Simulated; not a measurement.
**AlN: geometry relaxation (part 1 of 2)**

System: AlN (F-43m, 2 atoms in the cell).
Method: DFT LDA, scalar-relativistic, plane waves, PAW, no spin polarisation.

The structure derives from a Materials Project entry. It belongs to a series of runs on one base structure; here: relaxed at 50 GPa.

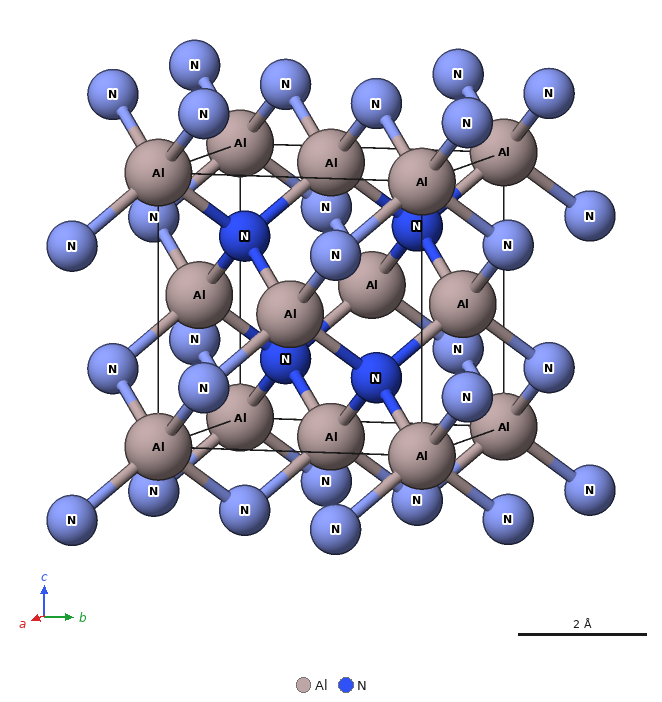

*The input geometry (ball-and-stick view of the cell 4 times as large as that of the calculation, set on its symmetry axes, seen slightly off an axis; neighbours outside the cell are drawn fainter).*

### Input file
```yaml
crystal:
  lattice:
    - [0.0, 2.1711406873, 2.1711406873]
    - [2.1711406873, 0.0, 2.1711406873]
    - [2.1711406873, 2.1711406873, 0.0]
  atoms:
    - { symbol: Al, position: [0.0, 0.0, 0.0] }
    - { symbol: "N", position: [0.75, 0.75, 0.75] }
basis:
  ecutwfc: 420
kpoints:
  mp_grid: { grid: [10, 10, 10] }
hamiltonian:
  xc: lda
scf:
  occupations: { method: fixed }
output:
  forces: true
  stress: true
  eigenvalues: true
relax:
  adjacent_minimum: "off"
  f_tol: 0.001
  max_steps: 60
  cell: { stress_tol: 0.02, p_target: 50.0 }
```

Command:
```bash
dft run input.yaml --threads 1 --pin off --max-ram 3072MiB --backend cpu --events-out ev --progress --plain --runs-dir out
```

### The program's output
```
Engine: dft, x86_64-unknown-linux-gnu
Pseudopotentials: kind: paw
Pseudopotential: Al, paw, valence charge 3, recommended cutoff 420 eV (normal), Al.paw
Pseudopotential: N, paw, valence charge 5, recommended cutoff 420 eV (normal), N.paw
Functional definition: SPW92
  exchange = slater_x
  correlation = pw_c
Crystal: 2 atoms, lattice volume = 20.469 Å³
Basis set: ecut = 420 eV, 411 PW (Γ)
Bands: 8, of which v1, the nominal top of the filled ones, is band 4 counted from 1 (3 counted from 0)
Symmetry: 24 space group operations
Space group: F-43m (ITA 216), of the structure as read, at distance tolerance 2.7e-5 Å
k-points: 47 of 1000 (time reversal used)
Non-local potential: Al, projectors of the file, l = 0: 2, l = 1: 2, l = 2: 1
Non-local potential: N, projectors of the file, l = 0: 2, l = 1: 2, l = 2: 1
PAW form: soft (Blöchl's): semilocal exchange-correlation on the pseudo side does not see the compensation charge
PAW frozen core: Al, regenerated for the run's functional, and the local potential with it (the file was generated under x = pbe(κ = 0.804, μ = 0.2195149727645171), c = pbe(β = 0.06672455060314922))
PAW frozen core: N, regenerated for the run's functional, and the local potential with it (the file was generated under x = pbe(κ = 0.804, μ = 0.2195149727645171), c = pbe(β = 0.06672455060314922))
PAW one-centre angular grid: Al, 110 points (default); XC on 64 Gauss nodes
PAW one-centre angular grid: N, 110 points (default); XC on 64 Gauss nodes
Initial density: superposition of atomic densities (neutral atoms: chi_scale 0, normalization atom), corrected by the library's trained network
Initial wavefunctions: pseudopotential atomic-orbital guess
Functional: x = slater, c = lda
SCF iter   1: F=—  HF=-889.817610 eV  |F-HF|=—  |Δ(HF+E_count)|=         —  Δρ=8.93e-3  dr2=1.85e-2  ethr=1.77e-3  ⟨swp⟩=4.6  Hψ=2510  notcnv=0  defer=7
preconditioner: auto → none  [insulator: Δε(μ)=3.117 eV  Ē_g=15.318 eV  n_scr=0 (ndim 8)  ℏωp=23.2 eV  f_vac=0.000  ε∞_Penn≈3.3]
SCF iter   2: F=—  HF=-889.812774 eV  |F-HF|=—  |Δ(HF+E_count)|=   4.84e-3  Δρ=4.82e-3  dr2=2.63e-3  ethr=2.31e-4  ⟨swp⟩=2.4  Hψ=903  notcnv=0  defer=92
SCF iter   3: F=—  HF=-889.811920 eV  |F-HF|=—  |Δ(HF+E_count)|=   8.54e-4  Δρ=1.50e-3  dr2=1.80e-4  ethr=3.28e-5  ⟨swp⟩=2.5  Hψ=614  notcnv=0  defer=83
SCF iter   4: F=—  HF=-889.811837 eV  |F-HF|=—  |Δ(HF+E_count)|=   8.31e-5  Δρ=1.09e-4  dr2=9.68e-7  ethr=2.25e-6  ⟨swp⟩=2.9  Hψ=577  notcnv=0  defer=60
SCF iter   5: F=—  HF=-889.811836 eV  |F-HF|=—  |Δ(HF+E_count)|=   7.24e-7  Δρ=5.22e-6  dr2=2.32e-9  ethr=1.21e-8  ⟨swp⟩=1.9  Hψ=431  notcnv=0
SCF iter   6: F=-889.811836 eV  HF=-889.811836 eV  |F-HF|=1.71e-12  |Δ(HF+E_count)|=  9.62e-10  Δρ=3.44e-7  dr2=7.45e-12  ethr=2.90e-11  ⟨swp⟩=2.5  Hψ=1791  notcnv=0
SCF 1 converged in 6 iterations: F = -889.811836 eV  dr2 = 7.45e-12
  greatest PAW one-centre occupation: 0.782 electrons in one spin orbital (limit 2), on the N atom at site 1 (counted from 0), in its partial waves of l = 0
relax step   1: F+E_penalty+E_count = -889.81183649 eV  Δ(F+E_penalty+E_count) = +0.000e0 eV  max|allowed force component| = 2.128e-16 eV/Å  Δτ_max = 0.0000 Å  P = -0.001 GPa  Ω = 20.469 Å³  (6 SCF iters, dr2 threshold 1.00e-7 eV, accepted)
Crystal: 2 atoms, lattice volume = 18.189 Å³
Basis set: ecut = 420 eV, 339 PW (Γ)
Initial density: handed on by an earlier stage of this run
Initial wavefunctions: those handed on with the density
iter 1 solved again at ethr=2.25e-3 eV; its pass at ethr=3.10e-3 eV (dr2=1.80e-1 eV) is discarded
SCF iter   1: F=—  HF=-889.677308 eV  |F-HF|=—  |Δ(HF+E_count)|=         —  Δρ=3.05e-2  dr2=1.80e-1  ethr=2.25e-3  ⟨swp⟩=1.0  Hψ=3013  notcnv=0
preconditioner: auto → none  [insulator: Δε(μ)=3.747 eV  Ē_g=16.790 eV  n_scr=0 (ndim 8)  ℏωp=24.6 eV  f_vac=0.000  ε∞_Penn≈3.2]
SCF iter   2: F=—  HF=-889.623105 eV  |F-HF|=—  |Δ(HF+E_count)|=   5.42e-2  Δρ=1.24e-2  dr2=1.80e-2  ethr=2.25e-3  ⟨swp⟩=2.4  Hψ=644  notcnv=0  defer=91
SCF iter   3: F=—  HF=-889.616439 eV  |F-HF|=—  |Δ(HF+E_count)|=   6.67e-3  Δρ=2.51e-3  dr2=7.12e-4  ethr=2.25e-4  ⟨swp⟩=2.5  Hψ=707  notcnv=0  defer=92
SCF iter   4: F=—  HF=-889.615711 eV  |F-HF|=—  |Δ(HF+E_count)|=   7.27e-4  Δρ=1.86e-4  dr2=2.89e-6  ethr=8.90e-6  ⟨swp⟩=3.0  Hψ=659  notcnv=0  defer=92
SCF iter   5: F=—  HF=-889.615712 eV  |F-HF|=—  |Δ(HF+E_count)|=   6.25e-7  Δρ=1.32e-5  dr2=2.90e-8  ethr=2.50e-9  ⟨swp⟩=5.9  Hψ=2155  notcnv=0
SCF iter   6: F=-889.615712 eV  HF=-889.615712 eV  |F-HF|=2.30e-11  |Δ(HF+E_count)|=   7.04e-9  Δρ=1.08e-6  dr2=9.02e-11  ethr=3.63e-10  ⟨swp⟩=2.0  Hψ=1214  notcnv=0
SCF 2 converged in 6 iterations: F = -889.615712 eV  dr2 = 9.02e-11
  greatest PAW one-centre occupation: 0.791 electrons in one spin orbital (limit 2), on the N atom at site 1 (counted from 0), in its partial waves of l = 0
relax step   2: F+E_penalty+E_count = -889.61571200 eV  Δ(F+E_penalty+E_count) = +1.961e-1 eV  max|allowed force component| = 6.476e-17 eV/Å  Δτ_max = 0.0000 Å  P = +31.751 GPa  Ω = 18.189 Å³  energy of the carried Pulay correction = +1.008e-2 eV  (6 SCF iters, dr2 threshold 2.00e-7 eV, accepted)
Crystal: 2 atoms, lattice volume = 17.096 Å³
Basis set: ecut = 420 eV, 331 PW (Γ)
iter 1 solved again at ethr=7.13e-4 eV; its pass at ethr=3.10e-3 eV (dr2=5.70e-2 eV) is discarded
SCF iter   1: F=—  HF=-889.351829 eV  |F-HF|=—  |Δ(HF+E_count)|=         —  Δρ=1.82e-2  dr2=5.83e-2  ethr=7.13e-4  ⟨swp⟩=1.0  Hψ=2953  notcnv=0  defer=1
preconditioner: auto → none  [insulator: Δε(μ)=3.573 eV  Ē_g=17.350 eV  n_scr=0 (ndim 8)  ℏωp=25.4 eV  f_vac=0.000  ε∞_Penn≈3.1]
SCF iter   2: F=—  HF=-889.333404 eV  |F-HF|=—  |Δ(HF+E_count)|=   1.84e-2  Δρ=6.63e-3  dr2=4.56e-3  ethr=7.13e-4  ⟨swp⟩=2.3  Hψ=641  notcnv=0  defer=92
SCF iter   3: F=—  HF=-889.331554 eV  |F-HF|=—  |Δ(HF+E_count)|=   1.85e-3  Δρ=1.43e-3  dr2=1.99e-4  ethr=5.70e-5  ⟨swp⟩=2.6  Hψ=644  notcnv=0  defer=92
SCF iter   4: F=—  HF=-889.331315 eV  |F-HF|=—  |Δ(HF+E_count)|=   2.39e-4  Δρ=1.09e-4  dr2=9.14e-7  ethr=2.48e-6  ⟨swp⟩=2.9  Hψ=644  notcnv=0  defer=91
SCF iter   5: F=-889.331314 eV  HF=-889.331314 eV  |F-HF|=3.14e-9  |Δ(HF+E_count)|=   4.57e-7  Δρ=6.37e-6  dr2=5.55e-9  ethr=2.50e-9  ⟨swp⟩=6.4  Hψ=2203  notcnv=0
SCF 3 converged in 5 iterations: F = -889.331314 eV  dr2 = 5.55e-9
  greatest PAW one-centre occupation: 0.797 electrons in one spin orbital (limit 2), on the N atom at site 1 (counted from 0), in its partial waves of l = 0
relax step   3: F+E_penalty+E_count = -889.33131418 eV  Δ(F+E_penalty+E_count) = +2.844e-1 eV  max|allowed force component| = 7.748e-17 eV/Å  Δτ_max = 0.0000 Å  P = +54.175 GPa  Ω = 17.096 Å³  energy of the carried Pulay correction = +1.535e-2 eV  (5 SCF iters, dr2 threshold 2.00e-7 eV, accepted)
Crystal: 2 atoms, lattice volume = 17.289 Å³
iter 1 solved again at ethr=2.66e-5 eV; its pass at ethr=3.10e-3 eV (dr2=2.13e-3 eV) is discarded
SCF iter   1: F=—  HF=-889.393808 eV  |F-HF|=—  |Δ(HF+E_count)|=         —  Δρ=3.46e-3  dr2=2.14e-3  ethr=2.66e-5  ⟨swp⟩=1.0  Hψ=2671  notcnv=0  defer=3
preconditioner: auto → none  [insulator: Δε(μ)=3.262 eV  Ē_g=17.085 eV  n_scr=0 (ndim 8)  ℏωp=25.3 eV  f_vac=0.000  ε∞_Penn≈3.2]
SCF iter   2: F=—  HF=-889.393138 eV  |F-HF|=—  |Δ(HF+E_count)|=   6.70e-4  Δρ=1.27e-3  dr2=1.71e-4  ethr=2.66e-5  ⟨swp⟩=2.4  Hψ=639  notcnv=0  defer=92
SCF iter   3: F=—  HF=-889.393069 eV  |F-HF|=—  |Δ(HF+E_count)|=   6.92e-5  Δρ=2.71e-4  dr2=7.08e-6  ethr=2.14e-6  ⟨swp⟩=2.6  Hψ=610  notcnv=0  defer=64
SCF iter   4: F=-889.393060 eV  HF=-889.393060 eV  |F-HF|=1.61e-8  |Δ(HF+E_count)|=   8.55e-6  Δρ=1.94e-5  dr2=3.10e-8  ethr=2.50e-9  ⟨swp⟩=5.1  Hψ=2362  notcnv=0
SCF 4 converged in 4 iterations: F = -889.393060 eV  dr2 = 3.10e-8
  greatest PAW one-centre occupation: 0.796 electrons in one spin orbital (limit 2), on the N atom at site 1 (counted from 0), in its partial waves of l = 0
relax step   4: F+E_penalty+E_count = -889.39306021 eV  Δ(F+E_penalty+E_count) = -6.175e-2 eV  max|allowed force component| = 6.939e-17 eV/Å  Δτ_max = 0.0000 Å  P = +49.764 GPa  Ω = 17.289 Å³  energy of the carried Pulay correction = +1.439e-2 eV  (4 SCF iters, dr2 threshold 2.00e-7 eV, accepted)
Crystal: 2 atoms, lattice volume = 17.279 Å³
iter 1 solved again at ethr=7.48e-8 eV; its pass at ethr=3.10e-3 eV (dr2=5.98e-6 eV) is discarded
SCF iter   1: F=—  HF=-889.389864 eV  |F-HF|=—  |Δ(HF+E_count)|=         —  Δρ=1.88e-4  dr2=6.04e-6  ethr=7.48e-8  ⟨swp⟩=1.0  Hψ=2626  notcnv=0
preconditioner: auto → none  [insulator: Δε(μ)=3.314 eV  Ē_g=17.116 eV  n_scr=0 (ndim 8)  ℏωp=25.3 eV  f_vac=0.000  ε∞_Penn≈3.2]
SCF iter   2: F=—  HF=-889.389862 eV  |F-HF|=—  |Δ(HF+E_count)|=   1.85e-6  Δρ=6.40e-5  dr2=4.73e-7  ethr=7.48e-8  ⟨swp⟩=2.3  Hψ=540  notcnv=0
SCF iter   3: F=-889.389862 eV  HF=-889.389862 eV  |F-HF|=1.73e-8  |Δ(HF+E_count)|=   1.84e-7  Δρ=1.09e-5  dr2=1.15e-8  ethr=1.73e-9  ⟨swp⟩=5.0  Hψ=2013  notcnv=0
SCF 5 converged in 3 iterations: F = -889.389862 eV  dr2 = 1.15e-8
relax step   5: F+E_penalty+E_count = -889.38986203 eV  Δ(F+E_penalty+E_count) = +3.198e-3 eV  max|allowed force component| = 5.551e-17 eV/Å  Δτ_max = 0.0000 Å  P = +49.995 GPa  Ω = 17.279 Å³  energy of the carried Pulay correction = +1.444e-2 eV  (3 SCF iters, dr2 threshold 1.39e-7 eV, accepted)
Initial wavefunctions: pseudopotential atomic-orbital guess (no wavefunctions were taken with the density)
iter 1 solved again at ethr=1.42e-7 eV; its pass at ethr=3.10e-3 eV (dr2=1.13e-5 eV) is discarded
SCF iter   1: F=—  HF=-889.384039 eV  |F-HF|=—  |Δ(HF+E_count)|=         —  Δρ=7.71e-4  dr2=1.35e-5  ethr=1.42e-7  ⟨swp⟩=2.5  Hψ=3509  notcnv=0  defer=62
preconditioner: auto → none  [insulator: Δε(μ)=3.310 eV  Ē_g=17.115 eV  n_scr=0 (ndim 8)  ℏωp=25.3 eV  f_vac=0.000  ε∞_Penn≈3.2]
SCF iter   2: F=—  HF=-889.384042 eV  |F-HF|=—  |Δ(HF+E_count)|=   3.39e-6  Δρ=3.69e-4  dr2=3.45e-6  ethr=1.42e-7  ⟨swp⟩=2.7  Hψ=553  notcnv=0  defer=27
SCF iter   3: F=—  HF=-889.384045 eV  |F-HF|=—  |Δ(HF+E_count)|=   3.07e-6  Δρ=1.17e-4  dr2=8.66e-7  ethr=4.31e-8  ⟨swp⟩=2.1  Hψ=524  notcnv=0  defer=7
SCF iter   4: F=—  HF=-889.384044 eV  |F-HF|=—  |Δ(HF+E_count)|=   9.93e-7  Δρ=9.11e-6  dr2=3.65e-9  ethr=1.08e-8  ⟨swp⟩=2.5  Hψ=545  notcnv=0  defer=2
SCF iter   5: F=-889.384044 eV  HF=-889.384044 eV  |F-HF|=9.09e-13  |Δ(HF+E_count)|=  5.72e-10  Δρ=1.43e-7  dr2=1.86e-12  ethr=1.00e-12  ⟨swp⟩=5.9  Hψ=2219  notcnv=0
SCF 6 converged in 5 iterations: F = -889.384044 eV  dr2 = 1.86e-12
relax step   6: F+E_penalty+E_count = -889.38404445 eV  Δ(F+E_penalty+E_count) = +5.818e-3 eV  max|allowed force component| = 5.667e-17 eV/Å  Δτ_max = 0.0000 Å  P = +49.236 GPa  Ω = 17.279 Å³  stress off target by 7.64e-1 GPa  SCF on the basis re-selected at this cell (its energy is not comparable with the rows above)  (5 SCF iters)
basis re-selected at this cell: Δ(F+E_penalty+E_count) = +5.818e-3 eV, ΔP = -0.759 GPa vs the last step (what re-selecting the basis moved, of the pressure what is left beyond the Pulay correction that the steps carried, after the strain that the cell walked since its last selection, with what the two solves' SCF thresholds leave and, on support functions, any second-order correction that the steps lacked; it is no measure of the basis error at this ecutwfc). The dense FFT grid was sized anew with the basis: this SCF ran on 20×20×20 points, the steps before it on 24×24×24, so part of this shift can come from that change (see relax.cell in the input reference). This SCF's stress stands 7.64e-1 GPa from its target on what of the cell is left free (relax.cell.stress_tol is 2.00e-2 GPa) and its largest allowed force component is 5.67e-17 eV/Å (relax.f_tol is 1.00e-3 eV/Å): not within both, so this SCF does not close the relaxation
Crystal: 2 atoms, lattice volume = 17.244 Å³
iter 1 solved again at ethr=8.30e-7 eV; its pass at ethr=3.10e-3 eV (dr2=6.64e-5 eV) is discarded
```

The LDA cell relaxation behind this (2 atoms in its input) took 13 s of wall time on one thread of AMD EPYC 7R43 (Zen 3), with a peak memory of 0.33 GiB. The host was shared, and the program was a development build.
